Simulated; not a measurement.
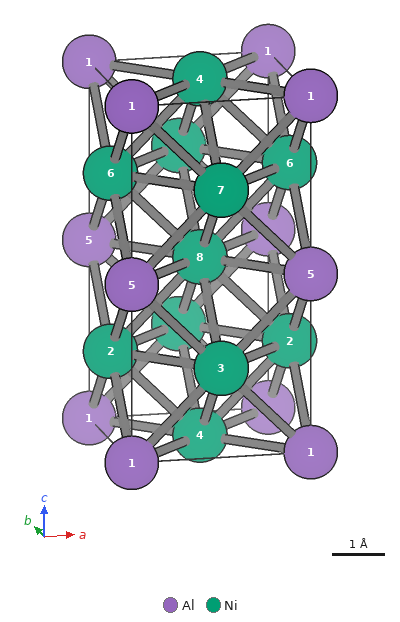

Figure 1. The structure (ball-and-stick view of the cell of the calculation, seen slightly off an axis; atoms are numbered from 1 in the order of the input). Near neighbours in the crystal (not all of them lie inside the picture): Al has 12 Ni at 2.53 Å; Ni has 4 Al at 2.53 Å and 8 Ni at 2.53 Å.

**AlNi$_{3}$: single-point calculation (part 1 of 2)**

The run: single-point calculation of AlNi$_{3}$ (8 atoms in the cell). Method and program: DFT, PBE, plane waves, PAW, spin-polarised.

The structure derives from a Materials Project entry. Figures and captions count atoms from 1; the log counts them from 0 in places.

**Log**
```
Warning: basis.ecutwfc = 300 eV is below the records' recommended 420 eV, and the density's cutoff is lower with it unless basis.ecutrho_ratio is high enough to keep the records' density cutoff: compare with a run at a higher cutoff
Warning: basis.ecutrho_ratio = 4 (ecutrho = 1200 eV) is below the records' recommended 1680 eV
Engine: dft, x86_64-unknown-linux-gnu
Pseudopotentials: kind: paw
Pseudopotential: Al, paw, valence charge 3, recommended cutoff 420 eV (normal), Al.paw
Pseudopotential: Ni, paw, valence charge 18, recommended cutoff 420 eV (normal), Ni.paw
Functional definition: PBE
  parameter kappa = 0.804
  parameter beta = 0.06672455060314922
  exchange = pbe_x(kappa = kappa, mu = beta*pi^2/3)
  correlation = pbe_c(beta = beta)
Crystal: 8 atoms, lattice volume = 91.878 Å³
Basis set: ecut = 300 eV, 1069 PW (Γ), exchange–correlation on 48×48×90 points (8 copies of the dense FFT grid, shifted against one another)
Bands: 72, of which v1, the nominal top of the filled ones, is band 57 counted from 1 (56 counted from 0)
Symmetry: 8 space group operations
Space group: P-4m2 (ITA 115), of the structure as read, at distance tolerance 4.5e-5 Å
Magnetic group: BNS 115.288 (UNI 948), of the structure as read, at distance tolerance 4.5e-5 Å
k-points: 30 of 144 (time reversal used)
Non-local potential: Al, projectors of the file, l = 0: 2, l = 1: 2, l = 2: 1
Non-local potential: Ni, projectors of the file, l = 0: 3, l = 1: 2, l = 2: 3, l = 3: 1
PAW form: soft (Blöchl's): semilocal exchange-correlation on the pseudo side does not see the compensation charge
PAW one-centre angular grid: Al, 110 points (default); XC on 64 Gauss nodes
PAW one-centre angular grid: Ni, 590 points (default); XC on 64 Gauss nodes
Initial density: superposition of atomic densities (chi_scale 0.1, normalization cell)
Starting moments: Σ|m| = 4.8 μB on 6 of 8 sites
Starting magnetic order: antiferromagnet; a translation exchanges its spin sublattices: spin-degenerate at every k-point
Initial wavefunctions: pseudopotential atomic-orbital guess
Functional: x = pbe(κ = 0.804, μ = 0.2195149727645171), c = pbe(β = 0.06672455060314922)
the translation (0, 0, 0.5) carries every atom to within crystal.symmetry.tolerance of an atom of its element with the starting moment reversed, but both spin channels are solved: the dense FFT box has an odd point count along it
SCF iter   1: F=—  HF=-36115.341969 eV  |F-HF|=—  |Δ(HF+E_count)|=         —  Δρ=6.74e-2 (↑6.74e-2 ↓6.74e-2)  dr2=5.27e0  dr2_m=2.49e0  M=0.000 μB ∫|m|=1.770 μB  β_m=0.30  ethr=3.10e-3  ⟨swp⟩=5.0  Hψ=14028  notcnv=0  defer=34
preconditioner: auto → Kerker (q_TF=auto, 2.828 Å⁻¹)  [metal: Δε(μ)=0.008 eV  Ē_g=8.344 eV  σ=0.050 eV  W_gap=0.09  n_scr=38 (ndim 8)  ℏωp=31.5 eV  f_vac=0.000  D(μ)=11.39/eV (n_scr^D=174)]
spin=Collinear: Kerker preconditioning applied to the charge; magnetization (m = ρ↑ − ρ↓) channel mixes plain (no charge-response kernel on spin).
SCF iter   2: F=—  HF=-36115.290558 eV  |F-HF|=—  |Δ(HF+E_count)|=   5.14e-2  Δρ=4.51e-2 (↑4.51e-2 ↓4.51e-2)  dr2=1.44e0  dr2_m=1.47e0  M=-0.000 μB ∫|m|=1.625 μB  β_m=0.30  ethr=3.10e-3  ⟨swp⟩=2.0  Hψ=5320  notcnv=0  defer=524
SCF iter   3: F=—  HF=-36115.103331 eV  |F-HF|=—  |Δ(HF+E_count)|=   1.87e-1  Δρ=3.66e-2 (↑3.66e-2 ↓3.66e-2)  dr2=8.82e-1  dr2_m=9.88e-1  M=0.000 μB ∫|m|=1.413 μB  β_m=0.30  ethr=1.26e-3  ⟨swp⟩=2.0  Hψ=4152  notcnv=0  defer=524
SCF iter   4: F=—  HF=-36114.839352 eV  |F-HF|=—  |Δ(HF+E_count)|=   2.64e-1  Δρ=3.03e-2 (↑3.03e-2 ↓3.03e-2)  dr2=4.47e-1  dr2_m=6.31e-1  M=-0.000 μB ∫|m|=1.267 μB  β_m=0.30  ethr=7.74e-4  ⟨swp⟩=2.0  Hψ=6152  notcnv=0  defer=524
SCF iter   5: F=—  HF=-36114.820890 eV  |F-HF|=—  |Δ(HF+E_count)|=   1.85e-2  Δρ=2.54e-2 (↑2.54e-2 ↓2.54e-2)  dr2=3.25e-1  dr2_m=4.06e-1  M=0.000 μB ∫|m|=1.153 μB  β_m=0.30  ethr=3.92e-4  ⟨swp⟩=2.0  Hψ=5404  notcnv=0  defer=534
SCF iter   6: F=—  HF=-36114.916530 eV  |F-HF|=—  |Δ(HF+E_count)|=   9.56e-2  Δρ=1.94e-2 (↑1.94e-2 ↓1.94e-2)  dr2=5.51e-2  dr2_m=2.96e-1  M=-0.000 μB ∫|m|=1.005 μB  β_m=0.30  ethr=2.85e-4  ⟨swp⟩=2.0  Hψ=4166  notcnv=0  defer=534
SCF iter   7: F=—  HF=-36114.928207 eV  |F-HF|=—  |Δ(HF+E_count)|=   1.17e-2  Δρ=1.61e-2 (↑1.61e-2 ↓1.60e-2)  dr2=4.13e-3  dr2_m=2.15e-1  M=0.000 μB ∫|m|=0.880 μB  β_m=0.30  ethr=4.84e-5  ⟨swp⟩=2.0  Hψ=4510  notcnv=0  defer=534
SCF iter   8: F=—  HF=-36114.939680 eV  |F-HF|=—  |Δ(HF+E_count)|=   1.15e-2  Δρ=1.41e-2 (↑1.36e-2 ↓1.41e-2)  dr2=2.05e-3  dr2_m=1.60e-1  M=-0.005 μB ∫|m|=0.766 μB  β_m=0.30  ethr=3.63e-6  ⟨swp⟩=2.0  Hψ=6129  notcnv=0  defer=534
SCF iter   9: F=—  HF=-36114.950130 eV  |F-HF|=—  |Δ(HF+E_count)|=   1.05e-2  Δρ=1.23e-2 (↑1.23e-2 ↓1.14e-2)  dr2=3.03e-3  dr2_m=1.18e-1  M=0.005 μB ∫|m|=0.671 μB  β_m=0.30  ethr=1.80e-6  ⟨swp⟩=2.0  Hψ=5176  notcnv=0  defer=534
Mixer restart at iter 9: flushing history
spin-set hold released at iteration 9 (site moments contracting): the magnetisation degrees of freedom join the quasi-Newton model from the next iteration; the mixer history was flushed
SCF iter  10: F=—  HF=-36114.957610 eV  |F-HF|=—  |Δ(HF+E_count)|=   7.48e-3  Δρ=1.10e-2 (↑9.40e-3 ↓1.10e-2)  dr2=5.84e-3  dr2_m=8.68e-2  M=-0.012 μB ∫|m|=0.589 μB  β_m=0.65  ethr=1.80e-6  ⟨swp⟩=2.0  Hψ=5275  notcnv=0  defer=534
SCF iter  11: F=—  HF=-36115.017567 eV  |F-HF|=—  |Δ(HF+E_count)|=   6.00e-2  Δρ=2.29e-2 (↑2.29e-2 ↓1.53e-2)  dr2=1.17e0  dr2_m=3.36e-2  M=0.096 μB ∫|m|=0.364 μB  β_m=0.12  ethr=1.80e-6  ⟨swp⟩=2.9  Hψ=8176  notcnv=0  defer=534  recentre
SCF iter  12: F=—  HF=-36114.965613 eV  |F-HF|=—  |Δ(HF+E_count)|=   5.20e-2  Δρ=8.04e-3 (↑8.04e-3 ↓7.99e-3)  dr2=2.71e-3  dr2_m=5.33e-2  M=-0.008 μB ∫|m|=0.471 μB  β_m=0.30  ethr=1.80e-6  ⟨swp⟩=2.6  Hψ=8373  notcnv=0  defer=530
SCF iter  13: F=—  HF=-36114.977816 eV  |F-HF|=—  |Δ(HF+E_count)|=   1.22e-2  Δρ=1.75e-3 (↑1.75e-3 ↓1.73e-3)  dr2=2.52e-3  dr2_m=1.68e-3  M=-0.023 μB ∫|m|=0.111 μB  β_m=0.40  ethr=1.80e-6  ⟨swp⟩=2.1  Hψ=7806  notcnv=0  defer=526
SCF iter  14: F=—  HF=-36114.978313 eV  |F-HF|=—  |Δ(HF+E_count)|=   4.97e-4  Δρ=1.29e-3 (↑1.29e-3 ↓1.04e-3)  dr2=2.96e-4  dr2_m=1.03e-3  M=-0.033 μB ∫|m|=0.090 μB  β_m=0.70  ethr=1.80e-6  ⟨swp⟩=1.8  Hψ=4809  notcnv=0  defer=526
SCF iter  15: F=—  HF=-36114.979249 eV  |F-HF|=—  |Δ(HF+E_count)|=   9.36e-4  Δρ=2.16e-3 (↑7.42e-4 ↓2.16e-3)  dr2=3.79e-3  dr2_m=8.60e-4  M=-0.073 μB ∫|m|=0.089 μB  β_m=0.70  ethr=2.59e-7  ⟨swp⟩=2.0  Hψ=7176  notcnv=0  defer=526  recentre
SCF iter  16: F=—  HF=-36114.979234 eV  |F-HF|=—  |Δ(HF+E_count)|=   1.53e-5  Δρ=1.73e-3 (↑1.73e-3 ↓1.61e-3)  dr2=3.11e-3  dr2_m=1.42e-3  M=-0.111 μB ∫|m|=0.120 μB  β_m=0.85  ethr=2.59e-7  ⟨swp⟩=2.0  Hψ=7073  notcnv=0  defer=526
SCF iter  17: F=—  HF=-36114.979933 eV  |F-HF|=—  |Δ(HF+E_count)|=   6.99e-4  Δρ=2.79e-3 (↑2.79e-3 ↓2.38e-3)  dr2=9.46e-3  dr2_m=2.85e-3  M=-0.164 μB ∫|m|=0.177 μB  β_m=0.92  ethr=2.59e-7  ⟨swp⟩=2.1  Hψ=7041  notcnv=0  defer=526  recentre
SCF iter  18: F=—  HF=-36114.980001 eV  |F-HF|=—  |Δ(HF+E_count)|=   6.71e-5  Δρ=3.02e-3 (↑2.38e-3 ↓3.02e-3)  dr2=2.71e-3  dr2_m=5.49e-3  M=-0.233 μB ∫|m|=0.252 μB  β_m=0.96  ethr=2.59e-7  ⟨swp⟩=2.0  Hψ=7236  notcnv=0  defer=526
SCF iter  19: F=—  HF=-36114.981739 eV  |F-HF|=—  |Δ(HF+E_count)|=   1.74e-3  Δρ=4.31e-3 (↑4.31e-3 ↓4.25e-3)  dr2=5.82e-3  dr2_m=1.40e-2  M=-0.382 μB ∫|m|=0.414 μB  β_m=0.98  ethr=2.59e-7  ⟨swp⟩=2.0  Hψ=5614  notcnv=0  defer=526  recentre
SCF iter  20: F=—  HF=-36114.979400 eV  |F-HF|=—  |Δ(HF+E_count)|=   2.34e-3  Δρ=2.11e-3 (↑1.30e-3 ↓2.11e-3)  dr2=1.60e-3  dr2_m=2.12e-3  M=-0.143 μB ∫|m|=0.154 μB  β_m=0.99  ethr=2.59e-7  ⟨swp⟩=2.1  Hψ=7241  notcnv=0  defer=526
SCF iter  21: F=—  HF=-36114.979599 eV  |F-HF|=—  |Δ(HF+E_count)|=   1.99e-4  Δρ=2.38e-3 (↑1.98e-3 ↓2.38e-3)  dr2=2.87e-3  dr2_m=3.27e-3  M=-0.177 μB ∫|m|=0.191 μB  β_m=1.00  ethr=2.59e-7  ⟨swp⟩=2.0  Hψ=5667  notcnv=0  defer=526
SCF iter  22: F=—  HF=-36114.979874 eV  |F-HF|=—  |Δ(HF+E_count)|=   2.75e-4  Δρ=2.92e-3 (↑1.93e-3 ↓2.92e-3)  dr2=3.93e-3  dr2_m=3.99e-3  M=-0.202 μB ∫|m|=0.219 μB  β_m=0.48  ethr=2.59e-7  ⟨swp⟩=2.0  Hψ=5662  notcnv=0  defer=526
SCF iter  23: F=—  HF=-36114.979386 eV  |F-HF|=—  |Δ(HF+E_count)|=   4.88e-4  Δρ=1.79e-3 (↑1.71e-3 ↓1.79e-3)  dr2=6.75e-4  dr2_m=2.34e-3  M=-0.154 μB ∫|m|=0.167 μB  β_m=0.48  ethr=2.59e-7  ⟨swp⟩=2.0  Hψ=5747  notcnv=0  defer=526
SCF iter  24: F=—  HF=-36114.979089 eV  |F-HF|=—  |Δ(HF+E_count)|=   2.97e-4  Δρ=1.06e-3 (↑1.03e-3 ↓1.06e-3)  dr2=2.11e-4  dr2_m=8.61e-4  M=-0.092 μB ∫|m|=0.100 μB  β_m=0.97  ethr=2.59e-7  ⟨swp⟩=2.0  Hψ=4702  notcnv=0  defer=526
SCF iter  25: F=—  HF=-36114.978934 eV  |F-HF|=—  |Δ(HF+E_count)|=   1.56e-4  Δρ=9.57e-5 (↑9.57e-5 ↓8.54e-5)  dr2=1.47e-5  dr2_m=2.86e-6  M=0.004 μB ∫|m|=0.005 μB  β_m=0.96  ethr=1.85e-7  ⟨swp⟩=2.0  Hψ=5386  notcnv=0  defer=526
SCF iter  26: F=—  HF=-36114.978934 eV  |F-HF|=—  |Δ(HF+E_count)|=   1.37e-7  Δρ=3.49e-5 (↑3.28e-5 ↓3.49e-5)  dr2=1.98e-6  dr2_m=2.72e-7  M=-0.000 μB ∫|m|=0.001 μB  β_m=0.98  ethr=1.29e-8  ⟨swp⟩=1.5  Hψ=4282  notcnv=0  defer=526
SCF iter  27: F=—  HF=-36114.978934 eV  |F-HF|=—  |Δ(HF+E_count)|=   1.38e-8  Δρ=1.54e-5 (↑1.48e-5 ↓1.54e-5)  dr2=4.74e-7  dr2_m=6.27e-9  M=-0.000 μB ∫|m|=0.000 μB  β_m=0.93  ethr=1.74e-9  ⟨swp⟩=1.9  Hψ=4581  notcnv=0  defer=526
SCF iter  28: F=—  HF=-36114.978934 eV  |F-HF|=—  |Δ(HF+E_count)|=   3.27e-8  Δρ=2.26e-5 (↑2.26e-5 ↓2.21e-5)  dr2=1.31e-6  dr2_m=1.94e-8  M=-0.000 μB ∫|m|=0.000 μB  β_m=0.66  ethr=4.16e-10  ⟨swp⟩=2.0  Hψ=5604  notcnv=0  defer=526  recentre
SCF iter  29: F=—  HF=-36114.978934 eV  |F-HF|=—  |Δ(HF+E_count)|=   8.13e-8  Δρ=7.27e-6 (↑7.27e-6 ↓7.11e-6)  dr2=1.21e-7  dr2_m=2.87e-9  M=-0.000 μB ∫|m|=0.000 μB  β_m=0.83  ethr=4.16e-10  ⟨swp⟩=2.0  Hψ=5491  notcnv=0  defer=526
iter 30 did not close the SCF: its close was put off for a magnetic moment that had not settled (scf_convergence_deferred on its scf_iter line)
SCF iter  30: F=-36114.978933 eV  HF=-36114.978934 eV  |F-HF|=1.84e-8  |Δ(HF+E_count)|=   6.17e-9  Δρ=5.20e-6 (↑2.12e-6 ↓5.20e-6)  dr2=2.01e-8  dr2_m=6.38e-9  M=0.000 μB ∫|m|=0.000 μB  β_m=0.91  ethr=8.77e-11  ⟨swp⟩=8.8  Hψ=16553  notcnv=0
iter 31 did not close the SCF: its close was put off for a magnetic moment that had not settled (scf_convergence_deferred on its scf_iter line)
SCF iter  31: F=-36114.978933 eV  HF=-36114.978933 eV  |F-HF|=5.75e-10  |Δ(HF+E_count)|=   2.76e-9  Δρ=9.70e-7 (↑8.15e-7 ↓9.70e-7)  dr2=6.25e-10  dr2_m=4.81e-10  M=0.000 μB ∫|m|=0.000 μB  β_m=0.96  ethr=1.76e-11  ⟨swp⟩=1.4  Hψ=9084  notcnv=0
SCF iter  32: F=-36114.978933 eV  HF=-36114.978933 eV  |F-HF|=4.07e-10  |Δ(HF+E_count)|=  2.18e-11  Δρ=4.40e-7 (↑4.40e-7 ↓4.20e-7)  dr2=4.35e-10  dr2_m=2.74e-11  M=0.000 μB ∫|m|=0.000 μB  ethr=1.00e-12  ⟨swp⟩=1.0  Hψ=8843  notcnv=0
WARN: the starting moments were not kept: the SCF closed with an absolute magnetisation of 1.3e-5 μB, where they sum to 4.8 μB in size (6 sites). That is at most 0.1 of that sum. Measured as dr2_m measures the in/out step, that magnetisation stands 1.2e-10 eV from none, at or under the dr2_threshold of 1.0e-7 eV: it is no larger than a step whose dr2_m would equal this threshold. The system may hold no moment; this SCF shows only that its start led to no more than that. To try another start: raise the starting moments (crystal.atoms[].spin, magnetization.per_species, magnetization.initial_magnetization, or on a non-collinear deck that types none of these the spinor_matrix: blocks that start its atoms; where the total moment is fixed, keep their sum and leave initial_magnetization as it is; typed ones take the place of any that the run laid by itself, positive ones on a crystal's lanthanoids without a Hubbard term where scf.initial_density.shell_occupations: [] is typed) or, if the notice of its spin-set hold's release reads "site moments contracting" or "site moments show no strong build", lengthen the hold (scf.mixing.spin_hold: { on: { confirm: 4 } }). Each may lead to a state that holds a moment. A second SCF, from the converged charge density, with the starting moments and any scf.initial_density.shell_occupations laid on it anew, would have followed, and was not run: the deck does not ask for one (magnetization.retry_lost_moments is false, the default). To let it run, set magnetization.retry_lost_moments: true and run the deck again, where that key's refused combinations let it; where memory then withholds it, that run's warning says so.
The SCF converged. Along the directions that its mixing steps explored, a Ritz value of the dielectric operator 1 − χ₀K read negative at each of the last 4 readings (its real part and the size of its imaginary part sum to between -0.82 and -0.79).
SCF 1 converged in 32 iterations: F = -36114.978933 eV  dr2 = 4.35e-10
  greatest PAW one-centre occupation: 1.003 electrons in one spin orbital (limit 2), on the Ni atom at site 2 (counted from 0), in its partial waves of l = 1
```

The run behind this (8 atoms in its input) took 68 s of wall time on one thread of Intel Xeon Platinum 8488C (Sapphire Rapids), with a peak memory of 0.5 GiB. Command: `dft run input.yaml --threads 1 --pin off --max-ram 2560MiB --backend cpu --events-out ev --progress --plain --runs-dir out`. The host was shared, so the time is rough. The program was a development build.
